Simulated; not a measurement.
## Geometry relaxation of Sr2La2Gd4Cl8O7 (part 1 of 4)

System: Sr2La2Gd4Cl8O7 (defect cell, 23 atoms in the cell).
Method: DFT PBEsol, scalar-relativistic, plane waves, PAW, spin-polarised.

The structure derives from a Materials Project entry. It belongs to a series of runs on one base structure; here: V_O+Sr_La+Sr_La, charge +0, atoms relaxed at the host's cell. Figures and captions count atoms from 1; the log counts them from 0 in places.

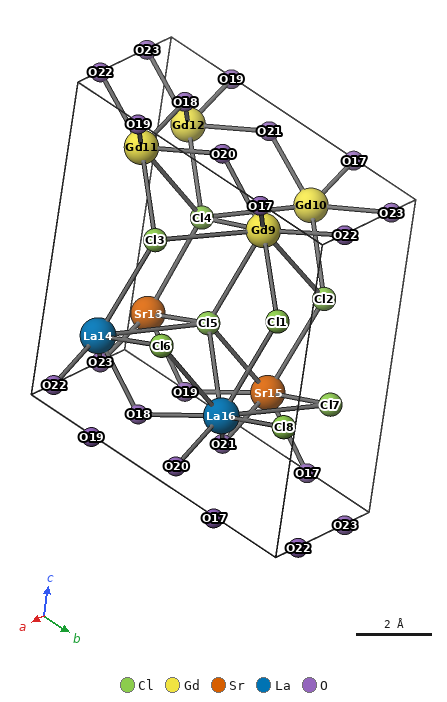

Figure 1. The input geometry (ball-and-stick view of the cell of the calculation, seen slightly off an axis; atoms are numbered from 1 in the order of the input). An atom can appear more than once, as a periodic image.

## Results in brief

```tsv
quantity	value
outcome	converged
electrons treated	212
free energy	−68681.3923 eV
Fermi energy	9.507 eV
gap on the k-point mesh	2.70 eV
net moment of the cell	28.00 μB
integrated absolute moment	28.07 μB
final volume	429.53 Å³
largest force (length of the vector) at the end	0.018 eV/Å
hardware	8 threads of Arm Neoverse V2, 24 GiB of memory available, shared host
wall time	85 s (CPU time 11 min)
peak memory	2.7 GiB
```

The electronic state found may not be the lowest one. Semilocal DFT without U tends to delocalise the f electrons of such compounds and to underestimate the gap.

## Input
```yaml
crystal:
  lattice:
    - [0.0, 7.9757785574, 0.0]
    - [-7.9757785574, 0.0, 0.0]
    - [3.9878892787, -3.9878892787, 6.7522328043]
  atoms:
    - { symbol: Cl, position: [0.8163049756, 0.8163049756, 0.6326099511] }
    - { symbol: Cl, position: [0.3163049756, 0.8163049756, 0.6326099511] }
    - { symbol: Cl, position: [0.8163049756, 0.3163049756, 0.6326099511] }
    - { symbol: Cl, position: [0.3163049756, 0.3163049756, 0.6326099511] }
    - { symbol: Cl, position: [0.437647275, 0.437647275, 0.37529455] }
    - { symbol: Cl, position: [0.937647275, 0.437647275, 0.37529455] }
    - { symbol: Cl, position: [0.437647275, 0.937647275, 0.37529455] }
    - { symbol: Cl, position: [0.937647275, 0.937647275, 0.37529455] }
    - { symbol: Gd, position: [0.6640407557, 0.6635991623, 0.8227826751], spin: 7.46 }
    - { symbol: Gd, position: [0.1630770551, 0.6656927184, 0.8315710631], spin: 7.46 }
    - { symbol: Gd, position: [0.6643870513, 0.1643870513, 0.8287741027], spin: 7.46 }
    - { symbol: Gd, position: [0.1643870513, 0.1643870513, 0.8287741027], spin: 7.46 }
    - { symbol: Sr, position: [0.0922792284, 0.0964248479, 0.1787714339] }
    - { symbol: La, position: [0.5895596462, 0.0832902141, 0.1730104777] }
    - { symbol: Sr, position: [0.09599164, 0.5875662223, 0.1819898492] }
    - { symbol: La, position: [0.5838230227, 0.5850578956, 0.176862914] }
    - { symbol: O, position: [0.9961765097, 0.7461765097, 0.9923530195] }
    - { symbol: O, position: [0.4961765097, 0.2461765097, 0.9923530195] }
    - { symbol: O, position: [0.9961765097, 0.2461765097, 0.9923530195] }
    - { symbol: O, position: [0.7461765097, 0.4961765097, 0.9923530195] }
    - { symbol: O, position: [0.2461765097, 0.4961765097, 0.9923530195] }
    - { symbol: O, position: [0.7461765097, 0.9961765097, 0.9923530195] }
    - { symbol: O, position: [0.2461765097, 0.9961765097, 0.9923530195] }
  host:
    lattice:
      - [3.9878892787, 0.0, 0.0]
      - [0.0, 3.9878892787, 0.0]
      - [0.0, 0.0, 6.7522328043]
    atoms:
      - { symbol: Cl, position: [0.0, 0.0, 0.6326099511] }
      - { symbol: Cl, position: [0.5, 0.5, 0.37529455] }
      - { symbol: Gd, position: [0.5, 0.5, 0.8287741027] }
      - { symbol: La, position: [0.0, 0.0, 0.1772143572] }
      - { symbol: O, position: [0.5, 0.0, 0.9923530195] }
      - { symbol: O, position: [0.0, 0.5, 0.9923530195] }
basis:
  ecutwfc: 420
  xc_grid: 2
kpoints:
  mp_grid: { grid: [2, 2, 2], shift: [0.0, 0.0, 0.0] }
hamiltonian:
  xc: pbesol
scf:
  occupations: { method: gaussian, width: 0.02 }
  lower_state_search: "off"
output:
  forces: true
  stress: false
  eigenvalues: true
  populations: true
  hubbard: { sites: [{ species: Gd, l: f }] }
  charged_corrections: { defect_position: [0.49617651, 0.74617651, 0.99235302] }
  write_density: true
  write_potential: true
  elf: true
  volumetric_format: npy
magnetization:
  spin_polarized: true
relax:
  adjacent_minimum: "off"
  f_tol: 0.03
  max_steps: 40
```

Launch command:
```bash
dft run input.yaml --threads 8 --pin off --max-ram 14336MiB --backend cpu --events-out ev --progress --plain --runs-dir out
```

## Log
```
Gd: projections on atomic orbitals take those of the free atom [Kr 4d10] 4f7 5s2 5p6 5d1 6s2, of charge +0.00 (hamiltonian.pseudopotentials.projection_atoms); the dataset's partial waves leave at most 2.5e-4 of an orbital's norm unspanned inside its sphere
La: projections on atomic orbitals take those of the free atom [Kr 4d10] 4f0 5s2 5p6 5d1 6s2, of charge +0.00 (hamiltonian.pseudopotentials.projection_atoms); the dataset's partial waves leave at most 1.9e-5 of an orbital's norm unspanned inside its sphere
Engine: dft, aarch64-unknown-linux-gnu
Pseudopotentials: kind: paw
Pseudopotential: Cl, paw, valence charge 7, recommended cutoff 420 eV (normal), Cl.paw
Pseudopotential: Gd, paw, valence charge 18, recommended cutoff 420 eV (normal), Gd.paw
Pseudopotential: Sr, paw, valence charge 10, recommended cutoff 420 eV (normal), Sr.paw
Pseudopotential: La, paw, valence charge 11, recommended cutoff 420 eV (normal), La.paw
Pseudopotential: O, paw, valence charge 6, recommended cutoff 420 eV (normal), O.paw
Functional definition: PBEsol
  exchange = pbesol_x
  correlation = pbesol_c
Crystal: 23 atoms, lattice volume = 429.530 Å³
Basis set: ecut = 420 eV, 8371 PW (Γ), exchange–correlation on 108×108×120 points (8 copies of the dense FFT grid, shifted against one another)
Bands: 146, of which v1, the nominal top of the filled ones, is band 106 counted from 1 (105 counted from 0)
Symmetry: 1 space group operations
Space group: P1 (ITA 1), of the structure as read, at distance tolerance 7.5e-5 Å
Magnetic group: BNS 1.1 (UNI 1), of the structure as read, at distance tolerance 7.5e-5 Å
k-points: 8
Non-local potential: Cl, projectors of the file, l = 0: 2, l = 1: 2, l = 2: 2
Non-local potential: Gd, projectors of the file, l = 0: 3, l = 1: 2, l = 2: 2, l = 3: 3
Non-local potential: Sr, projectors of the file, l = 0: 3, l = 1: 2, l = 2: 2
Non-local potential: La, projectors of the file, l = 0: 3, l = 1: 2, l = 2: 2, l = 3: 3
Non-local potential: O, projectors of the file, l = 0: 2, l = 1: 2, l = 2: 1
PAW form: soft (Blöchl's): semilocal exchange-correlation on the pseudo side does not see the compensation charge
PAW frozen core: Cl, regenerated for the run's functional, and the local potential with it (the file was generated under x = pbe(κ = 0.804, μ = 0.2195149727645171), c = pbe(β = 0.06672455060314922))
PAW frozen core: Gd, regenerated for the run's functional, and the local potential with it (the file was generated under x = pbe(κ = 0.804, μ = 0.2195149727645171), c = pbe(β = 0.06672455060314922))
PAW frozen core: Sr, regenerated for the run's functional, and the local potential with it (the file was generated under x = pbe(κ = 0.804, μ = 0.2195149727645171), c = pbe(β = 0.06672455060314922))
PAW frozen core: La, regenerated for the run's functional, and the local potential with it (the file was generated under x = pbe(κ = 0.804, μ = 0.2195149727645171), c = pbe(β = 0.06672455060314922))
PAW frozen core: O, regenerated for the run's functional, and the local potential with it (the file was generated under x = pbe(κ = 0.804, μ = 0.2195149727645171), c = pbe(β = 0.06672455060314922))
PAW one-centre angular grid: Cl, 110 points (default); XC on 64 Gauss nodes
PAW one-centre angular grid: Gd, 590 points (default); XC on 64 Gauss nodes
PAW one-centre angular grid: Sr, 110 points (default); XC on 64 Gauss nodes
PAW one-centre angular grid: La, 590 points (default); XC on 64 Gauss nodes
PAW one-centre angular grid: O, 110 points (default); XC on 64 Gauss nodes
Initial density: superposition of atomic densities (chi_scale 0.1, normalization cell, long waves kept (reshape's long-wave potential 0.07 eV rms))
Starting moments: Σ|m| = 29.84 μB on 4 of 23 sites
Initial wavefunctions: pseudopotential atomic-orbital guess
Functional: x = pbesol(κ = 0.804, μ = 0.12345679012345678), c = pbesol(β = 0.046)
SCF iter   1: F=—  HF=-68741.466798 eV  |F-HF|=—  |Δ(HF+E_count)|=         —  Δρ=4.79e-1 (↑1.64e-1 ↓4.79e-1)  dr2=2.55e3  dr2_m=1.23e2  M=2.282 μB ∫|m|=3.384 μB  β_m=0.02  ethr=3.10e-3  ⟨swp⟩=7.1  Hψ=9434  notcnv=0  defer=12
Mixer restart at iter 1: flushing history
preconditioner: auto → Kerker (q_TF=auto, 2.425 Å⁻¹)  [metal: Δε(μ)=0.009 eV  Ē_g=10.758 eV  σ=0.020 eV  W_gap=0.23  n_scr=104 (ndim 8)  ℏωp=25.1 eV  f_vac=0.000  D(μ)=22.32/eV (n_scr^D=202)]
spin=Collinear: Kerker preconditioning applied to the charge; magnetization (m = ρ↑ − ρ↓) channel mixes plain (no charge-response kernel on spin).
SCF iter   2: F=—  HF=-68692.610698 eV  |F-HF|=—  |Δ(HF+E_count)|=    4.89e1  Δρ=3.23e-1 (↑1.43e-1 ↓3.23e-1)  dr2=1.19e3  dr2_m=7.87e1  M=14.583 μB ∫|m|=15.373 μB  β_m=0.03  ethr=3.10e-3  ⟨swp⟩=3.6  Hψ=4675  notcnv=0  defer=355
Mixer restart at iter 2: flushing history
SCF iter   3: F=—  HF=-68681.309026 eV  |F-HF|=—  |Δ(HF+E_count)|=    1.13e1  Δρ=1.29e-1 (↑1.29e-1 ↓1.26e-1)  dr2=1.75e2  dr2_m=4.60e1  M=25.689 μB ∫|m|=25.891 μB  β_m=0.04  ethr=3.10e-3  ⟨swp⟩=3.5  Hψ=4431  notcnv=0  defer=468
Mixer restart at iter 3: flushing history
SCF iter   4: F=—  HF=-68680.034881 eV  |F-HF|=—  |Δ(HF+E_count)|=    1.27e0  Δρ=1.41e-1 (↑1.23e-1 ↓1.41e-1)  dr2=5.48e1  dr2_m=6.53e1  M=28.460 μB ∫|m|=28.750 μB  β_m=0.23  ethr=3.10e-3  ⟨swp⟩=2.6  Hψ=2791  notcnv=0  defer=375
Mixer restart at iter 4: flushing history
SCF iter   5: F=—  HF=-68677.997900 eV  |F-HF|=—  |Δ(HF+E_count)|=    2.04e0  Δρ=1.12e-1 (↑9.68e-2 ↓1.12e-1)  dr2=4.62e1  dr2_m=3.99e1  M=28.458 μB ∫|m|=28.631 μB  β_m=0.37  ethr=3.10e-3  ⟨swp⟩=2.1  Hψ=3462  notcnv=0  defer=365
Mixer restart at iter 5: flushing history
SCF iter   6: F=—  HF=-68674.796875 eV  |F-HF|=—  |Δ(HF+E_count)|=    3.20e0  Δρ=7.64e-2 (↑6.47e-2 ↓7.64e-2)  dr2=3.40e1  dr2_m=1.75e1  M=28.014 μB ∫|m|=28.179 μB  β_m=0.57  ethr=3.10e-3  ⟨swp⟩=2.4  Hψ=4067  notcnv=0  defer=365
Mixer restart at iter 6: flushing history
SCF iter   7: F=—  HF=-68671.800460 eV  |F-HF|=—  |Δ(HF+E_count)|=    3.00e0  Δρ=4.27e-2 (↑3.38e-2 ↓4.27e-2)  dr2=2.39e1  dr2_m=4.32e0  M=28.000 μB ∫|m|=28.082 μB  β_m=0.87  ethr=3.10e-3  ⟨swp⟩=2.1  Hψ=4031  notcnv=0  defer=367
Mixer restart at iter 7: flushing history
SCF iter   8: F=—  HF=-68672.269784 eV  |F-HF|=—  |Δ(HF+E_count)|=   4.69e-1  Δρ=1.84e-2 (↑1.60e-2 ↓1.84e-2)  dr2=1.54e1  dr2_m=2.71e-1  M=28.000 μB ∫|m|=28.041 μB  β_m=0.30  ethr=3.10e-3  ⟨swp⟩=2.0  Hψ=2822  notcnv=0  defer=367
Mixer restart at iter 8: flushing history
spin-set hold released at iteration 8 (site moments contracting): the magnetisation degrees of freedom join the quasi-Newton model from the next iteration; the mixer history was flushed
SCF iter   9: F=—  HF=-68676.712600 eV  |F-HF|=—  |Δ(HF+E_count)|=    4.44e0  Δρ=1.49e-2 (↑1.26e-2 ↓1.49e-2)  dr2=1.05e1  dr2_m=1.93e-1  M=28.000 μB ∫|m|=28.050 μB  β_m=0.65  ethr=3.10e-3  ⟨swp⟩=1.9  Hψ=2844  notcnv=0  defer=368
SCF iter  10: F=—  HF=-68679.730654 eV  |F-HF|=—  |Δ(HF+E_count)|=    3.02e0  Δρ=5.74e-3 (↑5.74e-3 ↓4.68e-3)  dr2=2.13e0  dr2_m=8.42e-3  M=28.000 μB ∫|m|=28.092 μB  β_m=0.77  ethr=3.10e-3  ⟨swp⟩=4.0  Hψ=4547  notcnv=0  defer=366
SCF iter  11: F=—  HF=-68679.426970 eV  |F-HF|=—  |Δ(HF+E_count)|=   3.04e-1  Δρ=3.08e-3 (↑3.07e-3 ↓3.08e-3)  dr2=1.07e0  dr2_m=1.98e-4  M=28.000 μB ∫|m|=28.075 μB  β_m=0.89  ethr=1.01e-3  ⟨swp⟩=2.6  Hψ=2889  notcnv=0  defer=364
SCF iter  12: F=—  HF=-68679.199843 eV  |F-HF|=—  |Δ(HF+E_count)|=   2.27e-1  Δρ=2.40e-3 (↑2.40e-3 ↓2.33e-3)  dr2=1.51e-1  dr2_m=9.42e-4  M=28.000 μB ∫|m|=28.125 μB  β_m=0.73  ethr=5.05e-4  ⟨swp⟩=4.6  Hψ=4327  notcnv=0  defer=364
SCF iter  13: F=—  HF=-68679.105385 eV  |F-HF|=—  |Δ(HF+E_count)|=   9.45e-2  Δρ=1.47e-3 (↑1.29e-3 ↓1.47e-3)  dr2=4.46e-2  dr2_m=1.90e-4  M=28.000 μB ∫|m|=28.088 μB  β_m=0.77  ethr=7.12e-5  ⟨swp⟩=3.9  Hψ=5068  notcnv=0  defer=364
preconditioner: auto → Resta (q_TF=auto, 2.425 Å⁻¹)  ε∞=5.8  [insulator: Δε(μ)=0.789 eV  Ē_g=11.501 eV  σ=0.020 eV  W_gap=1.00  n_scr=104 (ndim 8)  ℏωp=25.1 eV  f_vac=0.001  D(μ)=0.00/eV (n_scr^D=0)  ε∞_Penn≈5.8]
spin=Collinear: Resta preconditioning applied to the charge; magnetization (m = ρ↑ − ρ↓) channel mixes plain (no charge-response kernel on spin).
SCF iter  14: F=—  HF=-68679.102113 eV  |F-HF|=—  |Δ(HF+E_count)|=   3.27e-3  Δρ=1.11e-3 (↑1.06e-3 ↓1.11e-3)  dr2=2.20e-2  dr2_m=1.00e-4  M=28.000 μB ∫|m|=28.098 μB  β_m=0.63  ethr=2.10e-5  ⟨swp⟩=3.4  Hψ=4007  notcnv=0  defer=364
SCF iter  15: F=—  HF=-68679.098910 eV  |F-HF|=—  |Δ(HF+E_count)|=   3.20e-3  Δρ=2.09e-4 (↑2.09e-4 ↓2.05e-4)  dr2=1.01e-3  dr2_m=5.60e-6  M=28.000 μB ∫|m|=28.100 μB  β_m=0.82  ethr=1.04e-5  ⟨swp⟩=2.4  Hψ=3839  notcnv=0  defer=364
SCF iter  16: F=—  HF=-68679.099493 eV  |F-HF|=—  |Δ(HF+E_count)|=   5.83e-4  Δρ=2.10e-4 (↑2.01e-4 ↓2.10e-4)  dr2=7.60e-4  dr2_m=1.71e-6  M=28.000 μB ∫|m|=28.102 μB  β_m=0.74  ethr=4.79e-7  ⟨swp⟩=2.0  Hψ=4237  notcnv=0  defer=364
SCF iter  17: F=—  HF=-68679.099436 eV  |F-HF|=—  |Δ(HF+E_count)|=   5.68e-5  Δρ=1.23e-4 (↑1.08e-4 ↓1.23e-4)  dr2=2.37e-4  dr2_m=1.02e-6  M=28.000 μB ∫|m|=28.102 μB  β_m=0.63  ethr=3.59e-7  ⟨swp⟩=2.2  Hψ=3619  notcnv=0  defer=364
SCF iter  18: F=-68679.099405 eV  HF=-68679.099408 eV  |F-HF|=3.01e-6  |Δ(HF+E_count)|=   2.86e-5  Δρ=3.21e-5 (↑2.54e-5 ↓3.21e-5)  dr2=1.76e-5  dr2_m=2.58e-7  M=28.000 μB ∫|m|=28.102 μB  ethr=1.06e-8  ⟨swp⟩=20.8  Hψ=26534  notcnv=0
SCF 1 converged in 18 iterations: F = -68679.099405 eV  dr2 = 1.76e-5
  greatest PAW one-centre occupation: 0.999 electrons in one spin orbital (limit 2), on the Gd atom at site 11 (counted from 0), in its partial waves of l = 0
relax step   1: F+E_penalty+E_count = -68679.09940463 eV  Δ(F+E_penalty+E_count) = +0.000e0 eV  max|allowed force component| = 3.453e0 eV/Å  Δτ_max = 0.0000 Å  (18 SCF iters, dr2 threshold 2.25e-5 eV, accepted)
Initial density: handed on by an earlier stage of this run
Starting moments: Σ|m| = 29.84 μB on 4 of 23 sites; this step starts from the density that it was given
Initial wavefunctions: those handed on with the density
iter 1 solved again at ethr=8.88e-4 eV; its pass at ethr=3.10e-3 eV (dr2=1.88e0 eV) is discarded
SCF iter   1: F=—  HF=-68677.232474 eV  |F-HF|=—  |Δ(HF+E_count)|=         —  Δρ=5.81e-2 (↑5.27e-2 ↓5.81e-2)  dr2=1.94e0  dr2_m=1.18e1  M=28.000 μB ∫|m|=28.080 μB  β_m=0.30  ethr=8.88e-4  ⟨swp⟩=1.0  Hψ=9624  notcnv=0  defer=259
preconditioner: auto → Resta (q_TF=auto, 2.425 Å⁻¹)  ε∞=5.6  [insulator: Δε(μ)=2.412 eV  Ē_g=11.759 eV  σ=0.020 eV  W_gap=1.00  n_scr=104 (ndim 8)  ℏωp=25.1 eV  f_vac=0.009  D(μ)=0.00/eV (n_scr^D=0)  ε∞_Penn≈5.6]
spin=Collinear: Resta preconditioning applied to the charge; magnetization (m = ρ↑ − ρ↓) channel mixes plain (no charge-response kernel on spin).
SCF iter   2: F=—  HF=-68679.071926 eV  |F-HF|=—  |Δ(HF+E_count)|=    1.84e0  Δρ=4.20e-2 (↑3.75e-2 ↓4.20e-2)  dr2=7.76e-1  dr2_m=6.12e0  M=28.000 μB ∫|m|=28.074 μB  β_m=0.65  ethr=8.88e-4  ⟨swp⟩=2.6  Hψ=3976  notcnv=0  defer=259
SCF iter   3: F=—  HF=-68681.168231 eV  |F-HF|=—  |Δ(HF+E_count)|=    2.10e0  Δρ=4.60e-3 (↑4.38e-3 ↓4.60e-3)  dr2=2.51e-1  dr2_m=1.07e-2  M=28.000 μB ∫|m|=28.071 μB  β_m=0.57  ethr=3.66e-4  ⟨swp⟩=4.4  Hψ=5019  notcnv=0  defer=295
SCF iter   4: F=—  HF=-68681.117337 eV  |F-HF|=—  |Δ(HF+E_count)|=   5.09e-2  Δρ=8.00e-4 (↑6.17e-4 ↓8.00e-4)  dr2=4.82e-3  dr2_m=6.37e-4  M=28.000 μB ∫|m|=28.066 μB  β_m=0.66  ethr=1.18e-4  ⟨swp⟩=2.9  Hψ=4200  notcnv=0  defer=371
SCF iter   5: F=—  HF=-68681.117267 eV  |F-HF|=—  |Δ(HF+E_count)|=   6.95e-5  Δρ=2.27e-4 (↑1.97e-4 ↓2.27e-4)  dr2=7.52e-4  dr2_m=4.69e-5  M=28.000 μB ∫|m|=28.068 μB  β_m=0.74  ethr=2.27e-6  ⟨swp⟩=2.0  Hψ=4232  notcnv=0  defer=371
SCF iter   6: F=—  HF=-68681.117304 eV  |F-HF|=—  |Δ(HF+E_count)|=   3.61e-5  Δρ=1.26e-4 (↑1.25e-4 ↓1.26e-4)  dr2=3.07e-4  dr2_m=2.73e-6  M=28.000 μB ∫|m|=28.068 μB  β_m=0.66  ethr=3.55e-7  ⟨swp⟩=2.0  Hψ=3893  notcnv=0  defer=371
SCF iter   7: F=-68681.117208 eV  HF=-68681.117224 eV  |F-HF|=1.63e-5  |Δ(HF+E_count)|=   7.95e-5  Δρ=4.88e-5 (↑4.49e-5 ↓4.88e-5)  dr2=5.90e-5  dr2_m=1.57e-6  M=28.000 μB ∫|m|=28.068 μB  ethr=4.72e-8  ⟨swp⟩=20.7  Hψ=26014  notcnv=0
SCF 2 converged in 7 iterations: F = -68681.117208 eV  dr2 = 5.90e-5
[... from here on the iterations of each SCF are left out, up to the last one ...]
relax step   2: F+E_penalty+E_count = -68681.11720770 eV  Δ(F+E_penalty+E_count) = -2.018e0 eV  max|allowed force component| = 5.698e-1 eV/Å  Δτ_max = 0.1949 Å  (7 SCF iters, dr2 threshold 1.00e-4 eV, accepted)
preconditioner: auto → Resta (q_TF=auto, 2.425 Å⁻¹)  ε∞=5.5  [insulator: Δε(μ)=2.523 eV  Ē_g=11.863 eV  σ=0.020 eV  W_gap=1.00  n_scr=104 (ndim 8)  ℏωp=25.1 eV  f_vac=0.007  D(μ)=0.00/eV (n_scr^D=0)  ε∞_Penn≈5.5]
spin=Collinear: Resta preconditioning applied to the charge; magnetization (m = ρ↑ − ρ↓) channel mixes plain (no charge-response kernel on spin).
SCF 3 converged in 7 iterations: F = -68681.338401 eV  dr2 = 1.33e-5
relax step   3: F+E_penalty+E_count = -68681.33840058 eV  Δ(F+E_penalty+E_count) = -2.212e-1 eV  max|allowed force component| = 3.441e-1 eV/Å  Δτ_max = 0.0672 Å  (7 SCF iters, dr2 threshold 2.03e-5 eV, accepted)
preconditioner: auto → Resta (q_TF=auto, 2.425 Å⁻¹)  ε∞=5.4  [insulator: Δε(μ)=2.677 eV  Ē_g=11.901 eV  σ=0.020 eV  W_gap=1.00  n_scr=104 (ndim 8)  ℏωp=25.1 eV  f_vac=0.007  D(μ)=0.00/eV (n_scr^D=0)  ε∞_Penn≈5.4]
spin=Collinear: Resta preconditioning applied to the charge; magnetization (m = ρ↑ − ρ↓) channel mixes plain (no charge-response kernel on spin).
SCF 4 converged in 7 iterations: F = -68681.379730 eV  dr2 = 1.87e-6
  Residual-converged pass: ⟨swp⟩=1.0  Hψ=2400  notcnv=0  max |occ|·‖R‖ = 7.0e-9 eV (tolerance 1.0e-8 eV)  dr2=1.87e-6  dr2_m=2.88e-8  dr2_onsite=7.21e-8  max |Δocc| = 0.0e0
relax step   4: F+E_penalty+E_count = -68681.37973027 eV  Δ(F+E_penalty+E_count) = -4.133e-2 eV  max|allowed force component| = 2.435e-1 eV/Å  Δτ_max = 0.0392 Å  (7 SCF iters, dr2 threshold 7.40e-6 eV, accepted)
preconditioner: auto → Resta (q_TF=auto, 2.425 Å⁻¹)  ε∞=5.4  [insulator: Δε(μ)=2.699 eV  Ē_g=11.903 eV  σ=0.020 eV  W_gap=1.00  n_scr=104 (ndim 8)  ℏωp=25.1 eV  f_vac=0.006  D(μ)=0.00/eV (n_scr^D=0)  ε∞_Penn≈5.4]
spin=Collinear: Resta preconditioning applied to the charge; magnetization (m = ρ↑ − ρ↓) channel mixes plain (no charge-response kernel on spin).
SCF 5 converged in 6 iterations: F = -68681.389566 eV  dr2 = 4.92e-6
relax step   5: F+E_penalty+E_count = -68681.38956586 eV  Δ(F+E_penalty+E_count) = -9.836e-3 eV  max|allowed force component| = 1.147e-1 eV/Å  Δτ_max = 0.0377 Å  (6 SCF iters, dr2 threshold 2.16e-5 eV, accepted)
preconditioner: auto → Resta (q_TF=auto, 2.425 Å⁻¹)  ε∞=5.4  [insulator: Δε(μ)=2.688 eV  Ē_g=11.897 eV  σ=0.020 eV  W_gap=1.00  n_scr=104 (ndim 8)  ℏωp=25.1 eV  f_vac=0.006  D(μ)=0.00/eV (n_scr^D=0)  ε∞_Penn≈5.4]
spin=Collinear: Resta preconditioning applied to the charge; magnetization (m = ρ↑ − ρ↓) channel mixes plain (no charge-response kernel on spin).
SCF 6 converged in 6 iterations: F = -68681.392292 eV  dr2 = 7.58e-7
```
